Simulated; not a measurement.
Mg$_{2}$TiCr$_{3}$S$_{8}$. A set of calculations on one system.

Space group R-3m; spin-polarised. Net moment 9.9 μB in the 14-atom cell of the calculation; other magnetic orders weren't tried. The cell comes from a database of computed structures, not from a measurement.

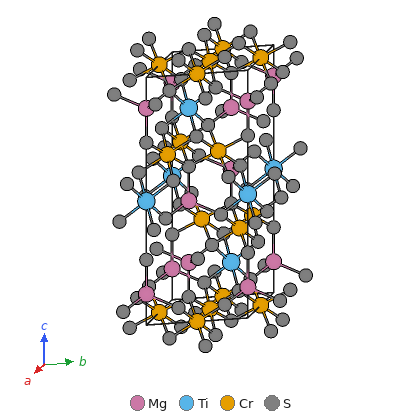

The conventional cell.

Input

```
crystal:
  lattice:
    - [3.6424483509, 2.1029685359, 5.8839583811]
    - [-3.6424483509, 2.1029685359, 5.8839583811]
    - [0.0, -4.2059370718, 5.8839583811]
  atoms:
    - { symbol: Mg, position: [0.87532674, 0.87532674, 0.87532674] }
    - { symbol: Mg, position: [0.12467326, 0.12467326, 0.12467326] }
    - { symbol: Ti, position: [0.5, 0.5, 0.5], spin: 1.0 }
    - { symbol: Cr, position: [0.5, 0.5, 0.0], spin: 3.0 }
    - { symbol: Cr, position: [0.0, 0.5, 0.5], spin: 3.0 }
    - { symbol: Cr, position: [0.5, 0.0, 0.5], spin: 3.0 }
    - { symbol: S, position: [0.73656717, 0.73656717, 0.73656717] }
    - { symbol: S, position: [0.25913446, 0.25913446, 0.71392707] }
    - { symbol: S, position: [0.25913446, 0.71392707, 0.25913446] }
    - { symbol: S, position: [0.71392707, 0.25913446, 0.25913446] }
    - { symbol: S, position: [0.74086554, 0.28607293, 0.74086554] }
    - { symbol: S, position: [0.28607293, 0.74086554, 0.74086554] }
    - { symbol: S, position: [0.26343283, 0.26343283, 0.26343283] }
    - { symbol: S, position: [0.74086554, 0.74086554, 0.28607293] }
magnetization:
  spin_polarized: true
basis:
  ecutwfc: 420
  fft_grid_basis: typed
kpoints:
  mp_grid: { grid: [6, 6, 6] }
hamiltonian:
  xc: pbe
  pseudopotentials: { kind: paw }
scf:
  occupations: { method: gaussian, width: 0.05 }
output:
  forces: true
  stress: true
  eigenvalues: true
  bader: true
  write_density: true
  volumetric_format: npy
  populations: true
  elf: true
```

Launched as:

```sh
dft run input.yaml --threads 4 --pin off --max-ram 8192MiB --backend cpu --events-out ev --progress --plain --runs-dir out
```

The picture shows the conventional cell (a = 7.28 Å, b = 7.28 Å, c = 17.65 Å, α = 90.00°, β = 90.00°, γ = 120.00°).

The calculation used DFT PBE, scalar-relativistic, plane waves, PAW.

Core electrons are frozen (PAW), so the maps are meaningful between the atoms, not at the nuclei.

### 1. Bonding charge

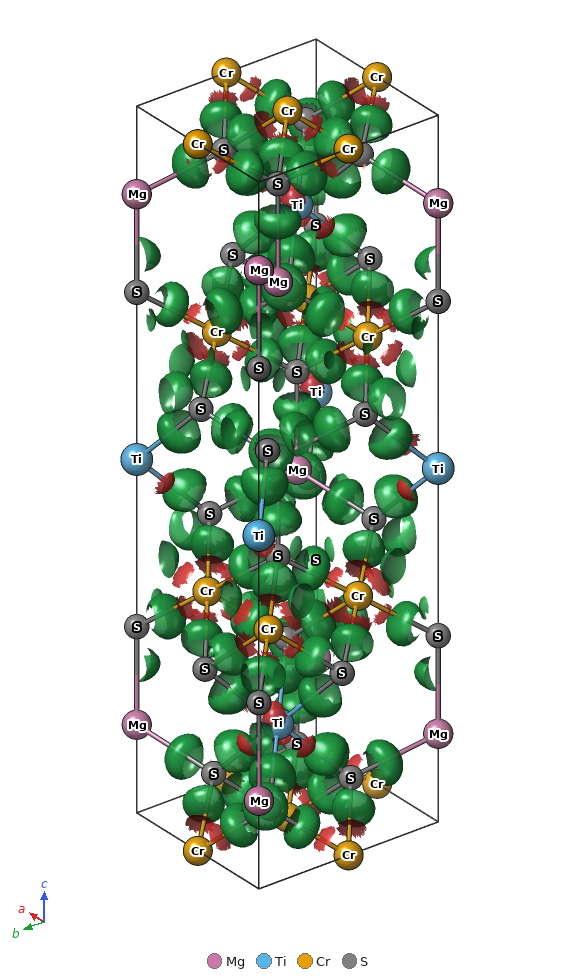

Deformation density (self-consistent density less superposed neutral spherical atoms): green surfaces at +0.06 and red ones at −0.06 e/Å³, in the conventional cell seen at an oblique angle (the regions close to the nuclei are left out). Cores are masked to 0.9 Å (Mg), 1.0 Å (Ti), 0.9 Å (Cr) and 0.7 Å (S).

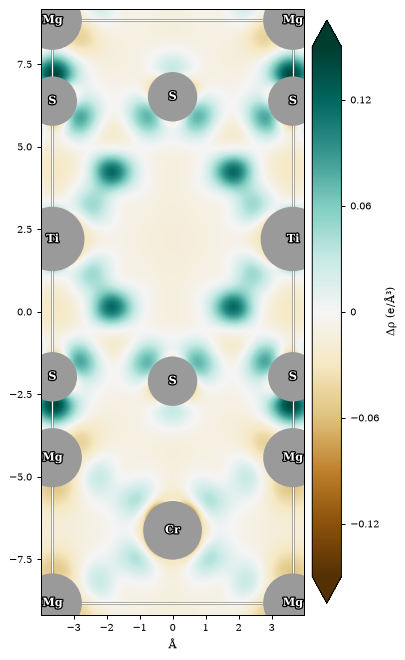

Second picture: a map on the (100) plane of the conventional cell, with grey discs over the atomic cores.

Question: Describe the bonding charge.

Answer: Cr–S (2.43 Å): Δρ is +0.09 e/Å³ at the midpoint (this contact isn't in the plane drawn).
- Mg–S (2.44 Å): Δρ is +0.09 e/Å³ at the midpoint.
- S–Ti (2.48 Å): Δρ is +0.1 e/Å³ at the midpoint (this contact isn't in the plane drawn).
- Over the whole cell, outside the masked cores, the largest gain, 0.14 e/Å³, lies 1.0 Å from a sulfur nucleus and 1.5 Å from a titanium one, and the largest loss lies at the edge of the masked core of Ti.
- In all about 0.24 e an atom is rearranged against the free atoms.
- Bader charges: Mg +1.63, Ti +1.70, Cr +1.31 and S −1.11 e.

### 2. One group of states

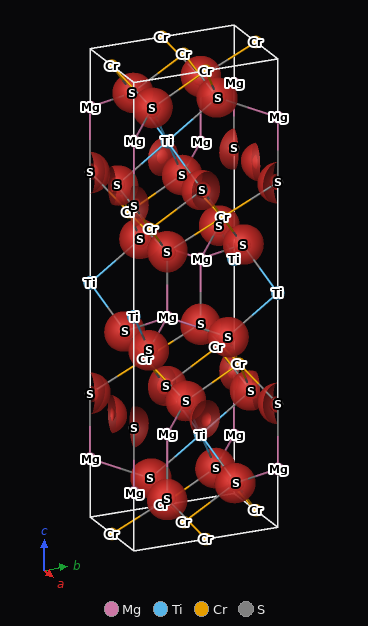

Density of the Kohn–Sham states from −14.5 to −12.7 eV about the Fermi level (a separate group of bands (semicore or deep states)), scaled to one electron a cell: red surface at 0.02 1/Å³, in the conventional cell seen slightly off an axis.

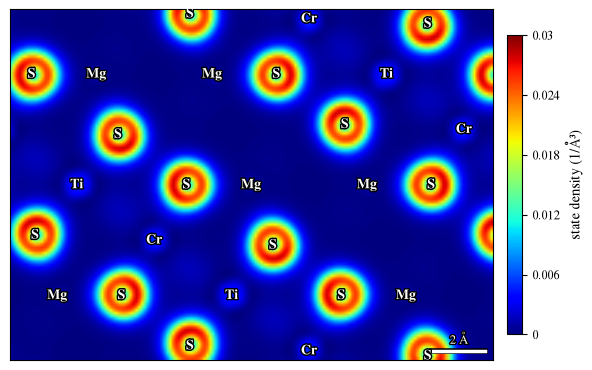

Second picture: a map on the (110) plane of the conventional cell.

Question: Describe these states.

Answer: Projected on a minimal set of atomic orbitals (Löwdin), they are S 3s (85 %).
In space (atomic cells sized by Bader volumes) the density divides as S over 95 %, Cr little, Ti little and Mg little.
The group holds 16 electrons when full, in the cell of the calculation (14 atoms).

### 3. Change of volume

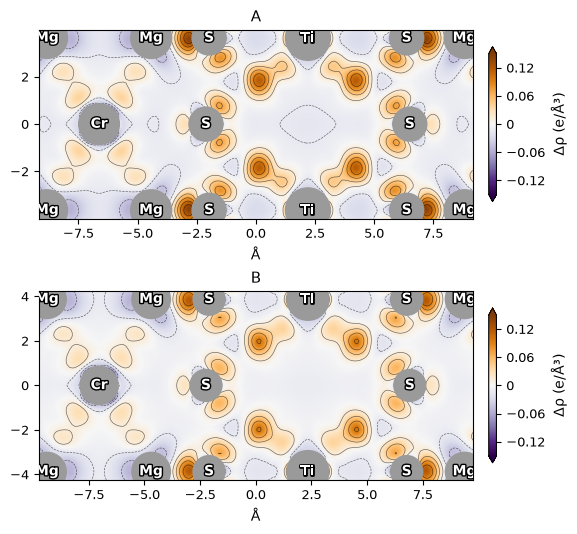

Mg$_{2}$TiCr$_{3}$S$_{8}$: deformation density on the (11̄0) plane of the conventional cell at two volumes, with the same fractional coordinates and one colour scale. Grey discs cover the cores.

Question: Which panel is the larger cell, by how much, and what changes?

Answer: B is the larger cell: B has 120 % of the volume of A. From A to B, Mg–S goes from 2.44 to 2.59 Å, and Δρ at its midpoint from +0.09 to +0.07 e/Å³. The pressure is 0 GPa in A and −11 GPa in B. Bader charges in A: Mg +1.63, Ti +1.70, Cr +1.31 and S −1.11 e; in B: Mg +1.63, Ti +1.72, Cr +1.32 and S −1.12 e. The rearranged charge is 0.24 e an atom in A and 0.24 e in B. The net moment is 9.92 μB a cell in A and 10.00 μB in B. The scaled cell isn't relaxed: forces reach 0.6 eV/Å.

### 4. Putting it together

The two pressures give a mean stiffness −ΔP/Δln V of about 57 GPa over this range, with the atoms held at their fractional positions.

Cost: 3 timed runs behind this (inputs of 14 atoms) took 65 s to 2.9 min of wall time each, on 4 threads of Arm Neoverse N1. The hosts were shared with other jobs. The program was a development build.
